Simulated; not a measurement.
**WHO+ (singlet): correlated methods under varied settings at a displaced geometry (v2)**

What do other methods and options give for WHO+ (singlet) at this geometry, and how long do they take?

Method: the settings change from run to run; program: unnamed code, Gaussian basis.

21 further runs of the same task are left out: 3 for a known fault of the program, 9 that didn't finish, 9 set aside as unsound or not needed. Runs told in other sessions of the task aren't counted.

### 1 The geometry

The geometry is a PBE0/def2-TZVP stationary point (not a proven minimum) with its atoms shifted at random (size 0.100 Å). No spin-orbit coupling is included. Elements past krypton take def2 core potentials.

3 atoms, charge 1, spin multiplicity 1.

Atoms are counted from 1 here; the program's logs count them from 0.

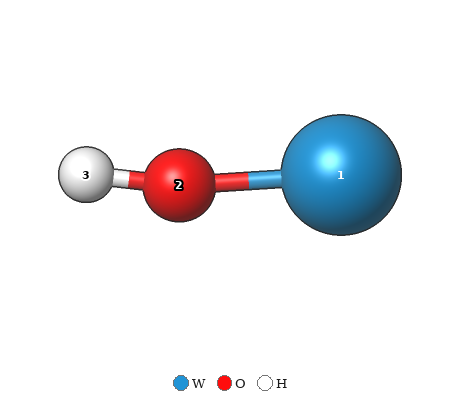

The structure; tungsten blue, oxygen red, hydrogen white; atoms are numbered from 1 in the order of the file.

### 2 BCCD(T) on RHF/def2-SVP

in.yaml

```yaml
crystal:
  periodic: [false, false, false]
  atoms:
    - {symbol: W, position_ang: [0.084376, 0.005225, 1.460498]}
    - {symbol: O, position_ang: [-0.080498, 0.013599, -0.239509]}
    - {symbol: H, position_ang: [-0.003878, -0.018825, -1.220989]}
basis:
  gaussian: {orbitals: def2-SVP, point_charges: [{charge: -0.50, position_ang: [3.239, 0.591, 0.268]}]}
total_charge: 1
magnetization: {spin_polarized: false}
correlation: {method: bccd_t, electrons: all, diis_vectors: 4}
output: {forces: true}
```

Run with:

```console
> dft run in.yaml --threads 1 --pin off --events-out ev --progress --plain --max-ram 2393MiB
```

The log of the run, shortened:

```text
Functional definition: HF
  name "HF"
  cite "Fock, Z. Phys. 61, 126 (1930) doi:10.1007/BF01340294"
  parent pbe
[...]
498 factors; integrals over basis functions are off by at most 1.2e-3 eV
[...]
mean field -3849.51467667 eV, -141.4670550728 hartree, gradient 9.4e-8 eV, S^2 0.000000; 11 other end points of the search recorded, 0 dependent functions left out; unrestricted orbitals would lower it
[...]
determinant -3849.51467667 eV, -141.4670550728 hartree, with singles and doubles -3861.33451463 eV, -141.9014261060 hartree
determinant -3849.47882802 eV, -141.4657376592 hartree, with singles and doubles -3861.29763505 eV, -141.9000708066 hartree
determinant -3847.59319021 eV, -141.3964417480 hartree, with singles and doubles -3858.78317769 eV, -141.8076662029 hartree
determinant -3847.41655174 eV, -141.3899504037 hartree, with singles and doubles -3858.49264397 eV, -141.7969892857 hartree
determinant -3847.12602697 eV, -141.3792738156 hartree, with singles and doubles -3858.44645119 eV, -141.7952917325 hartree
determinant -3849.51467667 eV, -141.4670550728 hartree, with singles and doubles -3861.34381773 eV, -141.9017679886 hartree
determinant -3849.47882802 eV, -141.4657376592 hartree, with singles and doubles -3861.30725911 eV, -141.9004244843 hartree
unrestricted determinant -3850.61660398 eV, -141.5075501545 hartree, S^2 1.8525
reference -3849.51467667 eV, -141.4670550728 hartree; 11, 11 occupied and 40, 40 virtual orbitals, 498 factors
second order -11.69084744 eV of doubles, -0.00000000 eV of singles
cycle   1  -11.72730633 eV  change    1.0e-1 eV  update   2.8e-2
[...]
cycle  40  -11.75705145 eV  change   -8.6e-9 eV  update   1.6e-8
perturbative correction -0.59967275 eV, -0.0220375670 hartree
[...]
Total energy: -3861.87140087 eV, -141.9211563114 hartree
Atom 0 at     0.084376     0.005225     1.460498 Å, force     0.612447     0.110818     1.302711 eV/Å
Atom 1 at    -0.080498     0.013599    -0.239509 Å, force    -0.126707    -0.087483    -1.848056 eV/Å
Atom 2 at    -0.003878    -0.018825    -1.220989 Å, force     0.034838     0.076367     0.395415 eV/Å
Dipole moment:     0.279894     0.024093    -0.211516 e Å
```

Wall time 34 s (1 thread of Arm Neoverse V2, shared host).

From the report: correlation -12.3567 eV; largest double amplitude 0.15.

### 3 MP2 on RHF/def2-SVP

in.yaml

```yaml
crystal:
  periodic: [false, false, false]
  atoms:
    - {symbol: W, position_ang: [0.084376, 0.005225, 1.460498]}
    - {symbol: O, position_ang: [-0.080498, 0.013599, -0.239509]}
    - {symbol: H, position_ang: [-0.003878, -0.018825, -1.220989]}
basis:
  gaussian: {orbitals: def2-SVP}
total_charge: 1
magnetization: {spin_polarized: false}
correlation: {method: mp2, electrons: outside_noble_gas}
output: {forces: true}
```

Same command.

The log of the run, shortened:

```text
Functional definition: HF
  name "HF"
  cite "Fock, Z. Phys. 61, 126 (1930) doi:10.1007/BF01340294"
  parent pbe
[...]
498 factors; integrals over basis functions are off by at most 1.1e-3 eV
[...]
mean field -3847.52386172 eV, -141.3938939727 hartree, gradient 2.9e-6 eV, S^2 0.000000; 7 other end points of the search recorded, 0 dependent functions left out; unrestricted orbitals would lower it
[...]
unrestricted determinant -3848.56168761 eV, -141.4320333708 hartree, S^2 1.8351
5 core orbitals not correlated: weight in the atoms' cores, before any rotation towards them, 0.980 or more for the frozen orbitals, at most 0.014 for the correlated occupied ones
reference -3847.52386172 eV, -141.3938939727 hartree; 6, 6 occupied and 40, 40 virtual orbitals, 498 factors
second order -8.10331689 eV of doubles, -0.00000000 eV of singles
[...]
Total energy: -3855.62717861 eV, -141.6916853758 hartree
Atom 0 at     0.084376     0.005225     1.460498 Å, force     0.021671     0.013122     1.106514 eV/Å
Atom 1 at    -0.080498     0.013599    -0.239509 Å, force     0.132403    -0.047717    -1.179924 eV/Å
Atom 2 at    -0.003878    -0.018825    -1.220989 Å, force    -0.154075     0.034595     0.073411 eV/Å
Dipole moment:     0.066108    -0.016687    -0.145975 e Å
```

Run time: 2.5 s. Hardware: 1 thread of Arm Neoverse V2, shared host.

### 4 MP2 on UHF/def2-SVP

in.yaml, as its differences from that of step 3:

```diff
@@ -9,4 +9,4 @@
 total_charge: 1
-magnetization: {spin_polarized: false}
+magnetization: {spin_polarized: true, initial_magnetization: 0}
 correlation: {method: mp2, electrons: outside_noble_gas}
-output: {forces: true}
+scf: {lower_state_search: full}
```

Same command.

The log of the run, shortened:

```text
Functional definition: HF
  name "HF"
  cite "Fock, Z. Phys. 61, 126 (1930) doi:10.1007/BF01340294"
  parent pbe
[...]
498 factors; integrals over basis functions are off by at most 1.1e-3 eV
[...]
mean field -3848.56168763 eV, -141.4320333715 hartree, gradient 1.9e-9 eV, S^2 1.835104; 31 other end points of the search recorded, 0 dependent functions left out
5 core orbitals not correlated: weight in the atoms' cores, before any rotation towards them, 0.984 or more for the frozen orbitals, at most 0.015 for the correlated occupied ones
reference -3848.56168763 eV, -141.4320333715 hartree; 6, 6 occupied and 40, 40 virtual orbitals, 498 factors
second order -7.48015970 eV of doubles, -0.00000000 eV of singles
Total energy: -3856.04184733 eV, -141.7069241704 hartree
```

Run time: 12 s. Hardware: 1 thread of Arm Neoverse V2, shared host.

From the report: ⟨S²⟩ of the determinant 1.835 (pure singlet: 0.00). The determinant of MP2 (⟨S²⟩ 1.84) is far from a pure spin state, so its energy mixes those of several spin states; that is harmless only where they are near-degenerate.

### 5 CCSD(T)/def2-SVP

in.yaml, as its differences from that of step 4:

```diff
@@ -9,4 +9,4 @@
 total_charge: 1
-magnetization: {spin_polarized: true, initial_magnetization: 0}
-correlation: {method: mp2, electrons: outside_noble_gas}
-scf: {lower_state_search: full}
+magnetization: {spin_polarized: false}
+hamiltonian: {xc: {name: PBE}}
+correlation: {method: ccsd_t, electrons: outside_noble_gas}
```

The command is unchanged.

The log of the run, shortened:

```text
Functional definition: PBE
  name "PBE"
  cite "Perdew, Burke & Ernzerhof, Phys. Rev. Lett. 77, 3865 (1996) doi:10.1103/PhysRevLett.77.3865"
  parent pbe
[...]
498 factors; integrals over basis functions are off by at most 1.1e-3 eV
[...]
mean field -3874.28582785 eV, -142.3773780884 hartree, gradient 1.8e-10 eV, S^2 0.000000; 7 other end points of the search recorded, 0 dependent functions left out; unrestricted orbitals would lower it
unrestricted determinant -3848.56168505 eV, -141.4320332766 hartree, S^2 1.8352
5 core orbitals not correlated: weight in the atoms' cores, before any rotation towards them, 0.973 or more for the frozen orbitals, at most 0.021 for the correlated occupied ones
reference -3846.57026754 eV, -141.3588500331 hartree; 6, 6 occupied and 40, 40 virtual orbitals, 498 factors
second order -9.22873599 eV of doubles, -0.73131870 eV of singles
cycle   1  -8.25260250 eV  change     1.6e0 eV  update   2.1e-1
[...]
cycle  20  -9.18726898 eV  change    7.3e-6 eV  update   1.4e-5
perturbative correction -0.53932274 eV, -0.0198197450 hartree
Total energy: -3856.29685925 eV, -141.7162956857 hartree
```

Run time: 18 s. Hardware: 1 thread of Arm Neoverse V2, shared host.

From the report: correlation -9.7266 eV; T1 0.018; largest double amplitude 0.20. The orbitals are Kohn-Sham ones, so correlation energy and T1 don't compare with those on Hartree-Fock orbitals.

### 6 CCSD(T)/def2-SVP

in.yaml, as its differences from that of step 5:

```diff
@@ -9,4 +9,5 @@
 total_charge: 1
-magnetization: {spin_polarized: false}
-hamiltonian: {xc: {name: PBE}}
-correlation: {method: ccsd_t, electrons: outside_noble_gas}
+magnetization: {spin_polarized: true, initial_magnetization: 0}
+hamiltonian: {xc: {name: B3LYP}}
+correlation: {method: ccsd_t, electrons: all}
+accuracy: high
```

Launched as before.

The log of the run, shortened:

```text
Functional definition: B3LYP
  name "B3LYP"
  cite "Stephens, Devlin, Chabalowski & Frisch, J. Phys. Chem. 98, 11623 (1994) doi:10.1021/j100096a001"
  cite "Becke, Phys. Rev. A 38, 3098 (1988) doi:10.1103/PhysRevA.38.3098"
  cite "Lee, Yang & Parr, Phys. Rev. B 37, 785 (1988) doi:10.1103/PhysRevB.37.785"
  cite "Vosko, Wilk & Nusair, Can. J. Phys. 58, 1200 (1980) doi:10.1139/p80-159"
[...]
1005 factors; integrals over basis functions are off by at most 3.6e-9 eV
[...]
mean field -3876.82024194 eV, -142.4705160882 hartree, gradient 1.1e-10 eV, S^2 1.024803; 12 other end points of the search recorded, 0 dependent functions left out
reference -3847.69462326 eV, -141.4001693436 hartree; 11, 11 occupied and 40, 40 virtual orbitals, 1005 factors
second order -12.40126987 eV of doubles, -0.54749400 eV of singles
cycle   1  -11.19838379 eV  change     1.7e0 eV  update   2.0e-1
[...]
cycle  60  -12.09069228 eV  change    1.1e-9 eV  update   1.5e-9
perturbative correction -0.62331673 eV, -0.0229064675 hartree
WARN: the results are in doubt because among natural orbitals the method converges to other amplitudes
Total energy: -3860.40863227 eV, -141.8674005569 hartree
In doubt: among natural orbitals the method converges to other amplitudes
```

Wall time 5.9 min (1 thread of Arm Neoverse V2, shared host); peak memory 0.27 GiB.

From the report: ⟨S²⟩ of the determinant 1.025 (pure singlet: 0.00); correlation -12.7140 eV; T1 0.013; largest double amplitude 0.17. The determinant of CCSD(T) (⟨S²⟩ 1.02) is far from a pure spin state, so its energy mixes those of several spin states; high orders of coupled cluster remove much of that, low ones don't. The orbitals are Kohn-Sham ones, so correlation energy and T1 don't compare with those on Hartree-Fock orbitals. Mind the lines of doubt at the end of the log.

### 7 The runs in one table

 † marks a result that the program doubts.

```
                                          level         correlated  functions  energy (eV)     time
BCCD(T) on RHF/def2-SVP (beside a point charge)                all         51   -3861.8714     34 s
                            MP2 on RHF/def2-SVP  outside noble gas         51   -3855.6272    2.5 s
                            MP2 on UHF/def2-SVP  outside noble gas         51   -3856.0418     12 s
             CCSD(T)/def2-SVP (on PBE orbitals)  outside noble gas         51   -3856.2969     18 s
         CCSD(T)/def2-SVP (on B3LYP orbitals) †                all         51   -3860.4086  5.9 min
```

### 8 Results

| quantity | value |
| --- | --- |
| runs | 5 |
| quickest | MP2 on RHF/def2-SVP, 2.5 s |
| slowest | CCSD(T)/def2-SVP (on B3LYP orbitals) †, 5.9 min |

In words: Total energies in different bases, with other cores or another treatment of relativity can't be set against each other. CCSD(T)/def2-SVP (on B3LYP orbitals) † took 144 times as long as MP2 on RHF/def2-SVP; the jobs differ in more than the method.
